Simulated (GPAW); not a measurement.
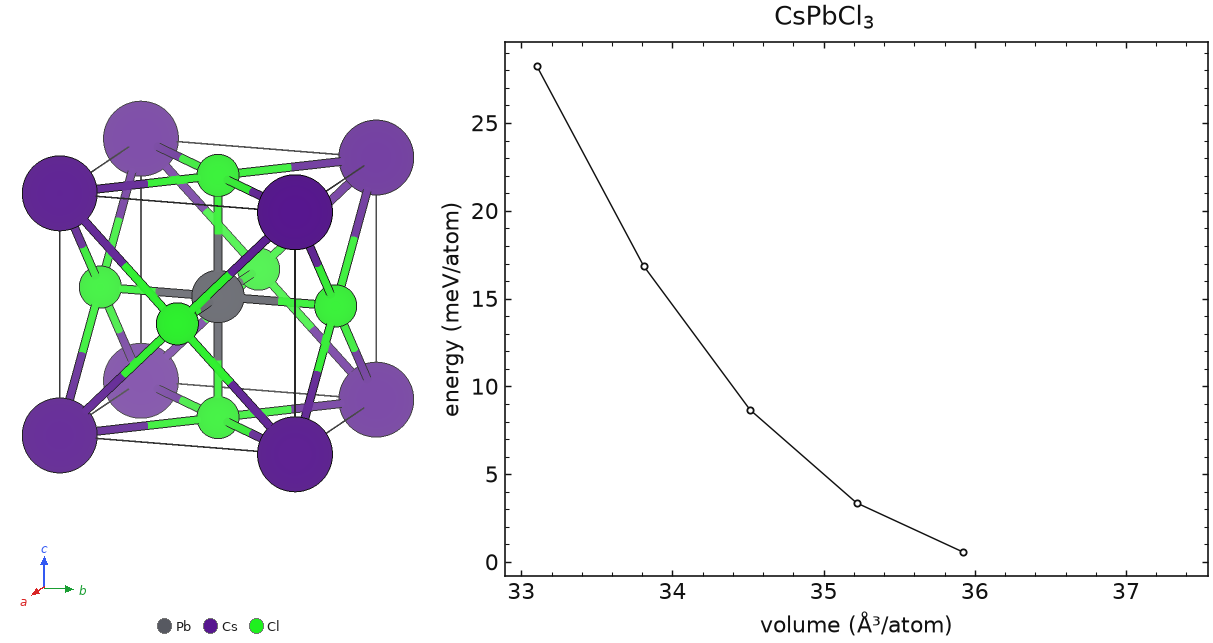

The picture above shows the energy against volume for CsPbCl₃, space group Pm-3m (No. 221). The conventional cell is drawn beside the plot.

Starting cell:
```cif
data_structure
_symmetry_space_group_name_H-M 'P 1'
_symmetry_Int_Tables_number 1
_cell_length_a 5.6050
_cell_length_b 5.6050
_cell_length_c 5.6050
_cell_angle_alpha 90.000
_cell_angle_beta 90.000
_cell_angle_gamma 90.000
_cell_volume 176.09
loop_
_atom_site_label
_atom_site_type_symbol
_atom_site_fract_x
_atom_site_fract_y
_atom_site_fract_z
_atom_site_occupancy
Pb1 Pb 0.50000 0.50000 0.50000 1
Cs1 Cs 0.00000 0.00000 0.00000 1
Cl1 Cl 0.50000 0.00000 0.50000 1
Cl2 Cl 0.00000 0.50000 0.50000 1
Cl3 Cl 0.50000 0.50000 0.00000 1
```

Calculation (GPAW 26.7.0): PAW DFT in plane waves, on a grid or in atomic orbitals, no spin polarisation; energies at scaled volumes of the given cell, shape and fractions fixed, counted from the fit's minimum, third-order Birch-Murnaghan fit. Level: r2SCAN.

k mesh 5×5×5; occupations Fermi–Dirac; smearing width 0.05 eV; potentials GPAW PAW data sets (gpaw data 1.2.1); wave cutoff 600 eV; program settings basis pw.

The points at volume 36.63 Å³/atom and 37.33 Å³/atom are left out of the plot. What values does the calculation give there?

| volume (Å³/atom) | energy (meV/atom) |
| --- | --- |
| 36.63 | 0.08 |
| 37.33 | 1.64 |

Caveats: the fit and the printed pressures don't fully agree, or the minimum lies near the end of the range; spin-orbit coupling left out, heavy elements.

The r2SCAN equation of state behind this (5 atoms in its input) took 18 min on 4 MPI ranks of Arm Neoverse V1. The host was shared with other jobs.
